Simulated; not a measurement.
This input was run:

```
crystal:
  lattice:
    - [3.0202497491, -5.2322234086, 0.0191721457]
    - [3.0202497491, 5.2322234086, 0.0191721457]
    - [-1.8793873778, 0.0, 5.9947316713]
  atoms:
    - { symbol: Ir, position: [0.1666558159, 0.8333441841, 0.0] }
    - { symbol: Ir, position: [0.8333441841, 0.1666558159, 0.0] }
    - { symbol: Cl, position: [0.9168782352, 0.5646547379, 0.212299871] }
    - { symbol: Cl, position: [0.4353452621, 0.0831217648, 0.787700129] }
    - { symbol: Cl, position: [0.7875867892, 0.7875867892, 0.7874940426] }
    - { symbol: Cl, position: [0.2124132108, 0.2124132108, 0.2125059574] }
    - { symbol: Cl, position: [0.5646547379, 0.9168782352, 0.212299871] }
    - { symbol: Cl, position: [0.0831217648, 0.4353452621, 0.787700129] }
kpoints:
  mp_grid: { grid: [6, 6, 6] }
  band_path:
    path:
      - [0.0, 0.0, 0.0]
      - [-0.5, 0.5, 0.0]
      - [-0.5, 0.5, 0.5]
      - [0.0, 0.0, 0.5]
      - [-0.5, 0.0, 0.5]
      - [-0.5, 0.0, 0.0]
    npoints: 1
hamiltonian:
  xc: pbesol
scf:
  occupations: { method: fermi_dirac, width: 0.03 }
  n_extra_bands: 6
output:
  forces: true
  stress: true
  eigenvalues: true
  write_density: true
  write_potential: true
  elf: true
  volumetric_format: npy
```

Launched with:
```bash
dft run input.yaml --threads 2 --pin off --max-ram 29491MiB --backend cpu --events-out ev --progress --plain --runs-dir out
```

What does the calculation give for the electronic structure?

There is a gap; over the k points computed it is 1.83 eV (indirect; the smallest direct gap is 1.91 eV). Within the window shown, the tallest peak of the filled states lies 0.2 eV under the valence-band top, at about 15 states per eV and cell.

Spin-orbit coupling is left out, which matters for Ir.

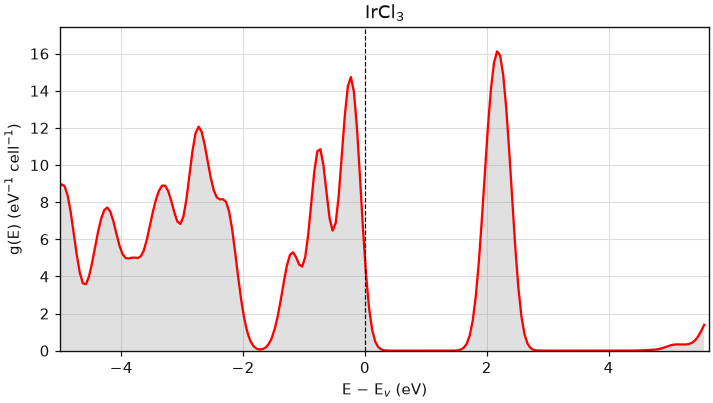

Density of states. Energies are counted from the top of the valence band. The curve is built from the levels of the k mesh with Gaussians 0.3 eV wide, which also blur the band edges.

Run time: the PBEsol single point behind this (8 atoms in its input) took 14 s of wall time on 2 threads of AMD EPYC 7R13 (Zen 3). The host was shared, so the time is rough. The program was a development build.
